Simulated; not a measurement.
## Charge state +2 of V_P in BP (F-43m)

One charge state (+2) of a vacancy in BP (F-43m), run in a cell of 54 host atoms with 1 P taken out.

Main program and level: unnamed code; plane-wave PAW DFT, r2SCAN; relaxation and single points of a defect supercell at fixed charge in a uniform background.

### 1. Set-up

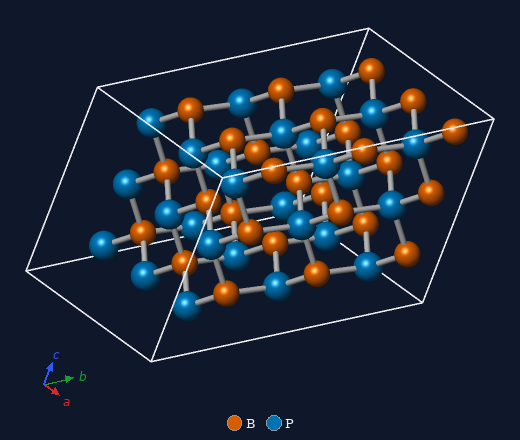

The starting structure, seen slightly off an axis (boron orange, phosphorus blue).

The cell holds 53 atoms: 27 B and 26 P. Its edges and angles: a = 9.334 Å, b = 9.334 Å, c = 9.334 Å, α = 60.0°, β = 60.0°, γ = 60.0°. It derives from BP (space group F-43m). Nearest the centre at fractional (0.250, 0.583, 0.583): B16 at 1.91 Å, B34 at 1.91 Å, B28 at 1.91 Å, B32 at 1.91 Å, P15 at 3.11 Å, P51 at 3.11 Å, P13 at 3.11 Å, P11 at 3.11 Å. The cell carries charge +2.

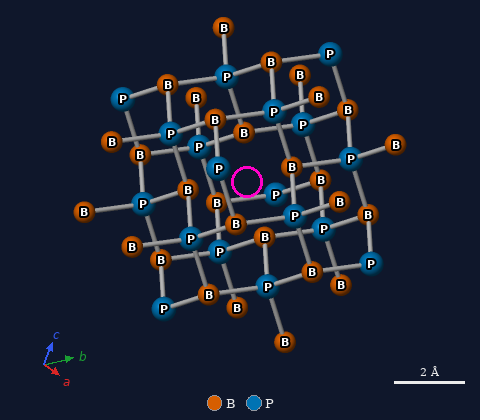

The atoms within 5 Å of the centre. A ring marks the centre wherever it is empty.

The host's dielectric constants go in as inputs: 9.31 for the electrons alone, 9.42 with the ions, computed on the host (DFPT, PBEsol, on the r2SCAN cell), and a cell off the functional's own equilibrium shifts the ionic part.

The relaxed host is scaled by −3.0 % along all axes; the dielectric constants are those of the unstrained host.

The cell's shortest repeat is 9.3 Å.

The total moment is held at 1 μB.

### 2. Geometry, r2SCAN

Each atom starts 0.05 Å or so off its site in a random direction: a symmetric start keeps its symmetry, and would miss off-centre moves and Jahn–Teller distortions. Forces are taken on a 2×2×2 shifted mesh. The cell holds 2 electrons fewer than the neutral one, with a uniform background that keeps it neutral on the whole. The electron count is odd, so at least one spin is unpaired; this run locks the moment at 1 μB.

qp2_M1.relax/input.yaml reads:

```yaml
crystal:
  lattice:
    - [0.0, 6.60041954, 6.60041954]
    - [6.60041954, 0.0, 6.60041954]
    - [6.60041954, 6.60041954, 0.0]
  atoms:
    - { symbol: B, position: [0.0, 0.0, 0.0] }
    - { symbol: P, position: [0.25, 0.25, 0.25] }
    - { symbol: B, position: [0.0, 0.0, 0.33333333] }
    - { symbol: P, position: [0.25, 0.25, 0.58333333] }
    - { symbol: B, position: [0.0, 0.0, 0.66666667] }
    - { symbol: P, position: [0.25, 0.25, 0.91666667] }
    - { symbol: B, position: [0.0, 0.33333333, 0.0] }
    - { symbol: P, position: [0.25, 0.58333333, 0.25] }
    - { symbol: B, position: [0.0, 0.33333333, 0.33333333] }
    - { symbol: B, position: [0.0, 0.33333333, 0.66666667] }
    - { symbol: P, position: [0.25, 0.58333333, 0.91666667] }
    - { symbol: B, position: [0.0, 0.66666667, 0.0] }
    - { symbol: P, position: [0.25, 0.91666667, 0.25] }
    - { symbol: B, position: [0.0, 0.66666667, 0.33333333] }
    - { symbol: P, position: [0.25, 0.91666667, 0.58333333] }
    - { symbol: B, position: [0.0, 0.66666667, 0.66666667] }
    - { symbol: P, position: [0.25, 0.91666667, 0.91666667] }
    - { symbol: B, position: [0.33333333, 0.0, 0.0] }
    - { symbol: P, position: [0.58333333, 0.25, 0.25] }
    - { symbol: B, position: [0.33333333, 0.0, 0.33333333] }
    - { symbol: P, position: [0.58333333, 0.25, 0.58333333] }
    - { symbol: B, position: [0.33333333, 0.0, 0.66666667] }
    - { symbol: P, position: [0.58333333, 0.25, 0.91666667] }
    - { symbol: B, position: [0.33333333, 0.33333333, 0.0] }
    - { symbol: P, position: [0.58333333, 0.58333333, 0.25] }
    - { symbol: B, position: [0.33333333, 0.33333333, 0.33333333] }
    - { symbol: P, position: [0.58333333, 0.58333333, 0.58333333] }
    - { symbol: B, position: [0.33333333, 0.33333333, 0.66666667] }
    - { symbol: P, position: [0.58333333, 0.58333333, 0.91666667] }
    - { symbol: B, position: [0.33333333, 0.66666667, 0.0] }
    - { symbol: P, position: [0.58333333, 0.91666667, 0.25] }
    - { symbol: B, position: [0.33333333, 0.66666667, 0.33333333] }
    - { symbol: P, position: [0.58333333, 0.91666667, 0.58333333] }
    - { symbol: B, position: [0.33333333, 0.66666667, 0.66666667] }
    - { symbol: P, position: [0.58333333, 0.91666667, 0.91666667] }
    - { symbol: B, position: [0.66666667, 0.0, 0.0] }
    - { symbol: P, position: [0.91666667, 0.25, 0.25] }
    - { symbol: B, position: [0.66666667, 0.0, 0.33333333] }
    - { symbol: P, position: [0.91666667, 0.25, 0.58333333] }
    - { symbol: B, position: [0.66666667, 0.0, 0.66666667] }
    - { symbol: P, position: [0.91666667, 0.25, 0.91666667] }
    - { symbol: B, position: [0.66666667, 0.33333333, 0.0] }
    - { symbol: P, position: [0.91666667, 0.58333333, 0.25] }
    - { symbol: B, position: [0.66666667, 0.33333333, 0.33333333] }
    - { symbol: P, position: [0.91666667, 0.58333333, 0.58333333] }
    - { symbol: B, position: [0.66666667, 0.33333333, 0.66666667] }
    - { symbol: P, position: [0.91666667, 0.58333333, 0.91666667] }
    - { symbol: B, position: [0.66666667, 0.66666667, 0.0] }
    - { symbol: P, position: [0.91666667, 0.91666667, 0.25] }
    - { symbol: B, position: [0.66666667, 0.66666667, 0.33333333] }
    - { symbol: P, position: [0.91666667, 0.91666667, 0.58333333] }
    - { symbol: B, position: [0.66666667, 0.66666667, 0.66666667] }
    - { symbol: P, position: [0.91666667, 0.91666667, 0.91666667] }
  host:
    repeats: [3, 3, 3]
    atoms:
      - { symbol: B, position: [0.0, 0.0, 0.0] }
      - { symbol: P, position: [0.75, 0.75, 0.75] }
total_charge: 2
basis:
  ecutwfc: 500
  xc_grid: 2
hamiltonian:
  xc: r2scan
  pseudopotentials: { kind: paw, paw: { folder: soft_1 } }
kpoints:
  mp_grid: { grid: [2, 2, 2], shift: [0.5, 0.5, 0.5] }
magnetization:
  spin_polarized: true
  initial_magnetization: 1
  spin_locking: { lock_magnetization: hard }
scf:
  occupations: { method: fixed }
  max_iter: 80
output:
  forces: true
  charged_corrections:
    epsilon: 9.31
    static_epsilon: 9.42
    defect_position: [0.25, 0.583333, 0.583333]
relax:
  f_tol: 0.02
  max_steps: 80
  random_displacement: { amplitude: 0.05, seed: 506 }
checkpoint:
  write: "../qp2_M1.relax.run"
  compress: false
  write_wavefunctions: true
  write_every: 100000
```

Started as:

```bash
> dft run input.yaml --threads 4 --pin off --max-ram 7536MiB --backend cpu --events-out ev --progress --plain --runs-dir out
```

Numbers of over 12 decimals in the logs are rounded to 6 here.

Output:

```text
[... repeated set-up lines and file paths are left out, and long positions are rounded to six places ...]
Warning: This run holds its total moment fixed (magnetization.spin_locking.lock_magnetization: hard) and mixes its density by anderson or broyden (scf.mixing.algorithm, typed or taken by auto). [...]
Engine: dft, x86_64-unknown-linux-gnu
Pseudopotentials: kind: paw
Pseudopotential: B, paw, valence charge 3, recommended cutoff 500 eV (meta_gga), soft_1/B.paw
Pseudopotential: P, paw, valence charge 5, recommended cutoff 500 eV (meta_gga), soft_1/P.paw
Functional definition: r2SCAN
  parameter k0 = 0.174
  parameter k1 = 0.065
  parameter a1 = 4.9479
  exchange = r2scan_x(k0 = k0, k1 = k1, a1 = a1)
  correlation = r2scan_c
Crystal: 53 atoms, lattice volume = 575.102 Å³
Basis set: ecut = 500 eV, 14553 PW (Γ), exchange–correlation on 144×144×144 points (8 copies of the dense FFT grid, shifted against one another)
Bands: 158, of which v1, the nominal top of the filled ones, is band 105 counted from 1 (104 counted from 0)
Symmetry: 1 space group operations
k-points: 4 of 8 (time reversal used)
Non-local potential: B, projectors of the file, l = 0: 2, l = 1: 2, l = 2: 1
Non-local potential: P, projectors of the file, l = 0: 2, l = 1: 2, l = 2: 1
PAW form: soft (Blöchl's): semilocal exchange-correlation on the pseudo side does not see the compensation charge
PAW frozen core: B, regenerated for the run's functional (the file was generated under x = pbe(κ = 0.804, μ = 0.219515), c = pbe(β = 0.066725))
PAW frozen core: P, regenerated for the run's functional (the file was generated under x = pbe(κ = 0.804, μ = 0.219515), c = pbe(β = 0.066725))
PAW one-centre angular grid: B, 302 points (default); XC on 223 of its mesh's 2233 points in the sphere
PAW one-centre angular grid: P, 302 points (default); XC on 160 Gauss nodes
Initial density: superposition of atomic densities (chi_scale 0.1, normalization cell)
Starting moments: Σ|m| = 1 μB on 53 of 53 sites
Initial wavefunctions: pseudopotential atomic-orbital guess
Functional: x = r2scan, c = r2scan; τ floored in thin density (d = 2e-4 eV/Å³)
SCF iter   1: F=—  HF=-24014.253899 eV  |F-HF|=—  |Δ(HF+E_count)|=         —  Δρ=4.90e-2 (↑4.90e-2 ↓4.90e-2)  dr2=6.04e1  dr2_τ=1.68e0  dr2_m=1.55e-2  M=1.000 μB ∫|m|=1.001 μB  β_m=1.20  ethr=3.10e-3  ⟨swp⟩=5.0  Hψ=4486  notcnv=0  defer=394
preconditioner: auto → Resta (q_TF=auto, 2.305 Å⁻¹)  ε∞=4.4  [insulator: Δε(μ)=0.046 eV  Ē_g=12.089 eV  n_scr=112 (ndim 8)  ℏωp=22.4 eV  f_vac=0.000  ε∞_Penn≈4.4]
spin=Collinear: Resta preconditioning applied to the charge; magnetization (m = ρ↑ − ρ↓) channel mixes plain (no charge-response kernel on spin).
SCF iter   2: F=—  HF=-24006.024813 eV  |F-HF|=—  |Δ(HF+E_count)|=    8.23e0  Δρ=3.40e-2 (↑3.40e-2 ↓3.33e-2)  dr2=2.65e1  dr2_τ=6.16e-2  dr2_m=6.28e-3  M=1.000 μB ∫|m|=1.045 μB  β_m=1.20  ethr=3.10e-3  ⟨swp⟩=2.5  Hψ=2183  notcnv=0  defer=404  κ⁻¹=1.0e0(r=1)
SCF iter   3: F=—  HF=-24001.771706 eV  |F-HF|=—  |Δ(HF+E_count)|=    4.25e0  Δρ=1.18e-2 (↑1.16e-2 ↓1.18e-2)  dr2=2.97e0  dr2_τ=1.21e-2  dr2_m=4.00e-3  M=1.000 μB ∫|m|=1.145 μB  β_m=1.20  ethr=3.10e-3  ⟨swp⟩=2.5  Hψ=1755  notcnv=0  defer=402  κ⁻¹=6.4e-2(r=2)
SCF iter   4: F=—  HF=-24001.621726 eV  |F-HF|=—  |Δ(HF+E_count)|=   1.50e-1  Δρ=5.32e-3 (↑5.28e-3 ↓5.32e-3)  dr2=6.93e-1  dr2_τ=2.26e-3  dr2_m=4.36e-4  M=1.000 μB ∫|m|=1.105 μB  β_m=1.20  ethr=1.42e-3  ⟨swp⟩=3.0  Hψ=1816  notcnv=0  defer=408  κ⁻¹=8.5e-3(r=3)
SCF iter   5: F=—  HF=-24001.594747 eV  |F-HF|=—  |Δ(HF+E_count)|=   2.70e-2  Δρ=1.54e-3 (↑1.48e-3 ↓1.54e-3)  dr2=4.83e-2  dr2_τ=3.44e-4  dr2_m=5.95e-4  M=1.000 μB ∫|m|=1.065 μB  β_m=1.20  ethr=3.31e-4  ⟨swp⟩=3.5  Hψ=1788  notcnv=0  defer=411  κ⁻¹=7.3e-4(r=4)
SCF iter   6: F=—  HF=-24001.605355 eV  |F-HF|=—  |Δ(HF+E_count)|=   1.06e-2  Δρ=7.31e-4 (↑7.31e-4 ↓7.22e-4)  dr2=9.41e-3  dr2_τ=1.49e-4  dr2_m=4.38e-5  M=1.000 μB ∫|m|=1.079 μB  β_m=1.20  ethr=2.31e-5  ⟨swp⟩=3.2  Hψ=1557  notcnv=0  defer=412  κ⁻¹=1.8e-4(r=5)
SCF iter   7: F=—  HF=-24001.608313 eV  |F-HF|=—  |Δ(HF+E_count)|=   2.96e-3  Δρ=3.75e-4 (↑3.75e-4 ↓3.46e-4)  dr2=1.49e-3  dr2_τ=4.49e-5  dr2_m=2.47e-5  M=1.000 μB ∫|m|=1.082 μB  β_m=1.20  ethr=4.50e-6  ⟨swp⟩=3.4  Hψ=2072  notcnv=0  defer=412  κ⁻¹=3.2e-5(r=6)
SCF iter   8: F=—  HF=-24001.609125 eV  |F-HF|=—  |Δ(HF+E_count)|=   8.12e-4  Δρ=1.84e-4 (↑1.75e-4 ↓1.84e-4)  dr2=4.41e-4  dr2_τ=9.02e-6  dr2_m=3.96e-6  M=1.000 μB ∫|m|=1.077 μB  β_m=1.20  ethr=7.14e-7  ⟨swp⟩=2.1  Hψ=1515  notcnv=0  defer=412  κ⁻¹=6.7e-6(r=7)
SCF iter   9: F=—  HF=-24001.609370 eV  |F-HF|=—  |Δ(HF+E_count)|=   2.45e-4  Δρ=4.75e-5 (↑3.94e-5 ↓4.75e-5)  dr2=2.39e-5  dr2_τ=2.94e-7  dr2_m=2.13e-6  M=1.000 μB ∫|m|=1.076 μB  β_m=1.20  ethr=2.11e-7  ⟨swp⟩=2.4  Hψ=1626  notcnv=0  defer=412  κ⁻¹=1.3e-6(r=8)
SCF iter  10: F=—  HF=-24001.609391 eV  |F-HF|=—  |Δ(HF+E_count)|=   2.16e-5  Δρ=1.66e-5 (↑1.66e-5 ↓1.56e-5)  dr2=5.01e-6  dr2_τ=1.05e-7  dr2_m=1.20e-7  M=1.000 μB ∫|m|=1.077 μB  β_m=1.20  ethr=4.78e-9  ⟨swp⟩=5.0  Hψ=3636  notcnv=0  κ⁻¹=2.0e-7(r=8)
SCF iter  11: F=—  HF=-24001.609391 eV  |F-HF|=—  |Δ(HF+E_count)|=   5.11e-7  Δρ=8.28e-6 (↑8.28e-6 ↓8.05e-6)  dr2=1.25e-6  dr2_τ=4.65e-8  dr2_m=2.96e-8  M=1.000 μB ∫|m|=1.077 μB  β_m=1.20  ethr=2.40e-9  ⟨swp⟩=4.0  Hψ=2987  notcnv=0  κ⁻¹=5.2e-7(r=8)
SCF iter  12: F=-24001.609390 eV  HF=-24001.609390 eV  |F-HF|=5.37e-8  |Δ(HF+E_count)|=   3.09e-7  Δρ=3.69e-6 (↑3.04e-6 ↓3.69e-6)  dr2=2.28e-7  dr2_τ=6.09e-9  dr2_m=7.18e-9  M=1.000 μB ∫|m|=1.077 μB  ethr=5.98e-10  ⟨swp⟩=3.0  Hψ=2561  notcnv=0
SCF 1 converged in 12 iterations: F = -24001.609390 eV  dr2 = 2.28e-7
  greatest PAW one-centre occupation: 0.771 electrons in one spin orbital (limit 2), on the P atom at site 28 (counted from 0), in its partial waves of l = 0
relax step   1: F+E_penalty+E_count = -24001.60939046 eV  Δ(F+E_penalty+E_count) = +0.000e0 eV  max|allowed force component| = 2.100e0 eV/Å  Δτ_max = 0.0000 Å  (12 SCF iters, dr2 threshold 1.00e-5 eV, accepted)
[... the SCF cycles and remarks between the steps are left out from here to the last step ...]
relax step   2: F+E_penalty+E_count = -24002.94015635 eV  Δ(F+E_penalty+E_count) = -1.331e0 eV  max|allowed force component| = 9.979e-1 eV/Å  Δτ_max = 0.0687 Å  (7 SCF iters, dr2 threshold 1.00e-4 eV, accepted)
relax step   3: F+E_penalty+E_count = -24003.28913055 eV  Δ(F+E_penalty+E_count) = -3.490e-1 eV  max|allowed force component| = 1.526e-1 eV/Å  Δτ_max = 0.0628 Å  (8 SCF iters, dr2 threshold 6.22e-5 eV, accepted)
[...]
SCF iter   3: F=—  HF=-24003.297420 eV  |F-HF|=—  |Δ(HF+E_count)|=   4.92e-5  Δρ=6.59e-5 (↑6.59e-5 ↓4.20e-5)  dr2=4.86e-5  dr2_τ=1.47e-7  dr2_m=9.21e-7  M=1.000 μB ∫|m|=1.082 μB  β_m=1.20  ethr=1.13e-7  ⟨swp⟩=2.0  Hψ=1705  notcnv=0  defer=405  κ⁻¹=1.8e-1(r=2)
SCF iter   4: F=—  HF=-24003.297224 eV  |F-HF|=—  |Δ(HF+E_count)|=   1.96e-4  Δρ=1.89e-5 (↑1.89e-5 ↓1.23e-5)  dr2=2.11e-6  dr2_τ=2.08e-8  dr2_m=8.62e-7  M=1.000 μB ∫|m|=1.082 μB  β_m=1.20  ethr=2.32e-8  ⟨swp⟩=2.0  Hψ=1532  notcnv=0  defer=400  κ⁻¹=1.5e-2(r=3)
SCF iter   5: F=—  HF=-24003.297229 eV  |F-HF|=—  |Δ(HF+E_count)|=   4.62e-6  Δρ=6.67e-6 (↑6.06e-6 ↓6.67e-6)  dr2=7.02e-7  dr2_τ=1.48e-9  dr2_m=7.69e-9  M=1.000 μB ∫|m|=1.082 μB  β_m=1.20  ethr=1.01e-9  ⟨swp⟩=3.0  Hψ=2116  notcnv=0  defer=400  κ⁻¹=1.5e-3(r=4)
SCF iter   6: F=—  HF=-24003.297229 eV  |F-HF|=—  |Δ(HF+E_count)|=   1.26e-7  Δρ=2.74e-6 (↑2.73e-6 ↓2.74e-6)  dr2=8.89e-8  dr2_τ=3.57e-10  dr2_m=2.89e-9  M=1.000 μB ∫|m|=1.082 μB  β_m=1.20  ethr=4.78e-11  ⟨swp⟩=3.0  Hψ=4155  notcnv=0  κ⁻¹=3.8e-4(r=5)
SCF iter   7: F=—  HF=-24003.297229 eV  |F-HF|=—  |Δ(HF+E_count)|=   4.27e-8  Δρ=1.25e-6 (↑1.16e-6 ↓1.25e-6)  dr2=2.39e-8  dr2_τ=5.31e-11  dr2_m=2.35e-10  M=1.000 μB ∫|m|=1.082 μB  β_m=1.20  ethr=4.25e-11  ⟨swp⟩=3.5  Hψ=2930  notcnv=0  κ⁻¹=6.8e-5(r=6)
SCF iter   8: F=-24003.297229 eV  HF=-24003.297229 eV  |F-HF|=1.16e-9  |Δ(HF+E_count)|=   9.00e-9  Δρ=4.86e-7 (↑4.86e-7 ↓3.94e-7)  dr2=3.15e-9  dr2_τ=2.24e-11  dr2_m=1.23e-10  M=1.000 μB ∫|m|=1.082 μB  ethr=1.14e-11  ⟨swp⟩=3.0  Hψ=2808  notcnv=0
SCF 12 converged in 8 iterations: F = -24003.297229 eV  dr2 = 3.15e-9
relax step  12: F+E_penalty+E_count = -24003.29722887 eV  Δ(F+E_penalty+E_count) = +1.550e-5 eV  max|allowed force component| = 8.119e-3 eV/Å  Δτ_max = 0.0013 Å  (8 SCF iters, accepted)
NSCF: frozen V_eff on 4 k-points
the band table was solved once a step of the walk had ended and its energy, with any forces and stress, was formed, with the checks that follow a solve (7848 applications of the Hamiltonian). They found nothing against the state; [...]
iter 1 solved again at ethr=1.50e-12 eV; its pass at ethr=3.10e-3 eV (dr2=3.13e-9 eV) is discarded
SCF iter   1: F=—  HF=-24003.297229 eV  |F-HF|=—  |Δ(HF+E_count)|=         —  Δρ=4.85e-7 (↑4.85e-7 ↓3.93e-7)  dr2=3.13e-9  dr2_τ=2.25e-11  dr2_m=1.21e-10  M=1.000 μB ∫|m|=1.082 μB  β_m=1.20  ethr=1.50e-12  ⟨swp⟩=2.0  Hψ=4352  notcnv=0
SCF iter   2: F=-24003.297229 eV  HF=-24003.297229 eV  |F-HF|=6.44e-10  |Δ(HF+E_count)|=   1.04e-9  Δρ=3.24e-7 (↑3.24e-7 ↓3.08e-7)  dr2=1.71e-9  dr2_τ=4.86e-12  dr2_m=6.32e-12  M=1.000 μB ∫|m|=1.082 μB  ethr=1.50e-12  ⟨swp⟩=2.0  Hψ=2132  notcnv=0
SCF 13 converged in 2 iterations: F = -24003.297229 eV  dr2 = 1.71e-9
NSCF: frozen V_eff on 4 k-points
the band table was solved once a step of the walk had ended and its energy, with any forces and stress, was formed, with the checks that follow a solve (4783 applications of the Hamiltonian). They found nothing against the state; [...]
SCF converged after 2 iterations
Stability not checked: this state was not tested for a lower state beside it, because the mixer in use, unlike msr1, does not test its closes by its own steps (another_mixer; see scf.mixing.algorithm and scf.lower_state_search)
Magnetization: 1.0000 μB (105.0000 up, 104.0000 down)
Absolute magnetization: 1.0834 μB (∫|ρ↑−ρ↓|, with the PAW one-centre terms)
Spin contamination: 0.0009 ħ² per cell (⟨S²⟩ above its minimum at these occupations)
Per-site moments (μB) at R_I (Å): [(0.015080, 0.782484), (0.00609626, 0.781720), (0.018382, 0.781502), [... 50 left out ...]
Free energy (F): -24003.297229 eV
Harris-Foulkes:  -24003.297229 eV  (|F-HF|=6.44e-10)
Internal energy: -24003.297229 eV  (E = F + TS)
E sigma→0 (E₀):  -24003.297229 eV
Fermi energy:    9.683156 (↑ 9.641733, ↓ 9.683156) eV
--- Per-component energies (eV) ---
  E_band       = 609.389015
  E_kinetic    = 3253.353125
  E_local      = -1627.462117  (includes V_loc(G=0)·N_el)
  E_nonlocal   = 1027.328139
  E_hartree    = 494.657583
  E_xc         = -2682.878759
  E_vxc        = -2892.141256  (∫ρ·V_xc dr)
  E_paw        = -16870.226978  (= ΣΔE_a)
  E_vpaw       = -272.163054  (= ΣTr[D̂ρ^β])
  E_aug_tail   = 0.000011  (compensation charges beyond the density's cutoff)
  E_vtau       = 131.158988  (kinetic-family band-sum trace: ∫τ·v_τ [+ j·A + Jᵃ·Aᵃ] dr)
  E_ewald      = -7595.208394
  E_core_change = -2.859838  (= ΣΔE_core)
  E_smearing   = -0.000000  (= −TS)
  E_closure    = -0.000000  (closes the sum)
  E_deformation_potential = 34.755984  (in the stress; not in F)
  Σ components = -24003.297229   (vs F -24003.297229, Δ=0.00e0)
--- Forces (eV/Å), atoms counted from 1 ---
  atom   1  B      0.00275478    -0.00724629     0.00417578
  atom   2  P     -0.00195144     0.00792235    -0.00303258
  [... 3 atoms left out ...]
  atom   6  P     -0.00003994     0.00133920    -0.00101534
  [... 4 atoms left out ...]
  atom  11  P     -0.00298944     0.00482641    -0.00461509
  [... 3 atoms left out ...]
  atom  15  P     -0.00209954     0.00549747    -0.00329375
  atom  16  B     -0.00018356    -0.00115803     0.00050025
  [... 11 atoms left out ...]
  atom  28  B     -0.00215749    -0.00066967     0.00067734
  [... 3 atoms left out ...]
  atom  32  B      0.00504084     0.00561335    -0.00403512
  [... 1 atom left out ...]
  atom  34  B      0.00166210    -0.00329530     0.00352111
  [... 10 atoms left out ...]
  atom  45  P     -0.00400696     0.00206492    -0.00270230
  [... 1 atom left out ...]
  atom  47  P      0.00015450     0.00092087    -0.00237524
  [... 3 atoms left out ...]
  atom  51  P      0.00072086     0.00137690    -0.00013433
  [... 2 atoms left out ...]
  max |Σ_I F_I| component: 4.37e-3 eV/Å
--- Charged-cell corrections in eV (Makov–Payne, q = +2.000 e, ε = 9.420) ---
  F (periodic)     = -24003.297229  (uncorrected; the corrections below are reported, never added to it)
  E_corr1          = +1.061832  (monopole, q²α_M/2εL)
  F Makov-Payne    = -24002.235397  (F + E_corr1; no measured alignment; for a localised charge, not one spread in a band: unchecked)
  no potential alignment in this run, which stands beside a crystal: run the host's input off dft write-host-input, and read the two finished runs by dft place-levels (neither reads a slab, a wire or a sheet, whose cell leaves a vacuum)
--- Band table (eV; the first three rows and the last of 8) ---
  k-point 0 ↑: bands = ["-6.7536", "-5.6598", "-4.9913", "-4.9912", [... 150 left out ...] "16.3390", "16.4655", "16.9890", "16.9921"]
  k-point 1 ↑: bands = ["-6.3922", "-6.0164", "-5.6468", "-5.3370", [... 150 left out ...] "16.7137", "16.7496", "16.8670", "16.9130"]
  [... further k-points left out ...]
--- Relaxed structure (12 steps of the walk, 11 accepted, 0 SCFs on fresh bases) ---
  F+E_penalty+E_count = -24003.29722887 eV   max|allowed force component| = 8.119e-3 eV/Å
  atoms:
    - { symbol: B, position: [-0.000736, -0.001544, 0.000632] }
    - { symbol: P, position: [0.249152, 0.249574, 0.250526] }
    [... 3 atoms left out ...]
    - { symbol: P, position: [0.247963, 0.253196, 0.916458] }
    [... 4 atoms left out ...]
    - { symbol: P, position: [0.247896, 0.581198, 0.916272] }
    [... 3 atoms left out ...]
    - { symbol: P, position: [0.247689, 0.915227, 0.582311] }
    - { symbol: B, position: [-0.005584, 0.667327, 0.668881] }
    [... 11 atoms left out ...]
    - { symbol: B, position: [0.334160, 0.327491, 0.668829] }
    [... 3 atoms left out ...]
    - { symbol: B, position: [0.334355, 0.667478, 0.328648] }
    [... 1 atom left out ...]
    - { symbol: B, position: [0.334350, 0.667564, 0.669027] }
    [... 10 atoms left out ...]
    - { symbol: P, position: [0.920367, 0.580927, 0.582438] }
    [... 1 atom left out ...]
    - { symbol: P, position: [0.920213, 0.581031, 0.916474] }
    [... 3 atoms left out ...]
    - { symbol: P, position: [0.919970, 0.915008, 0.582616] }
    [... 2 atoms left out ...]
```

The job ended after 5 min (4 threads of Intel Xeon Platinum 8559C (Emerald Rapids), shared host; peak memory 3.3 GiB; 19 min of CPU time).

(Part 1 of 2 ends here.)

[Logs are printed without paths, hosts, clocks, repeated set-up lines and the standing remarks that a program may print on its own settings, such as how far it seeks lower states.]

[Hosts, paths, dates, database ids (printed as entryN), source tags and the programs' standing remarks are cut or masked in the printed files.]

[A defect's name tells the site on which it was built; relaxed atoms can leave that site.]

[For some hosts the program warned that the k-mesh of the response run may be too coarse for force constants and the static dielectric constant; such warnings are not shown here.]
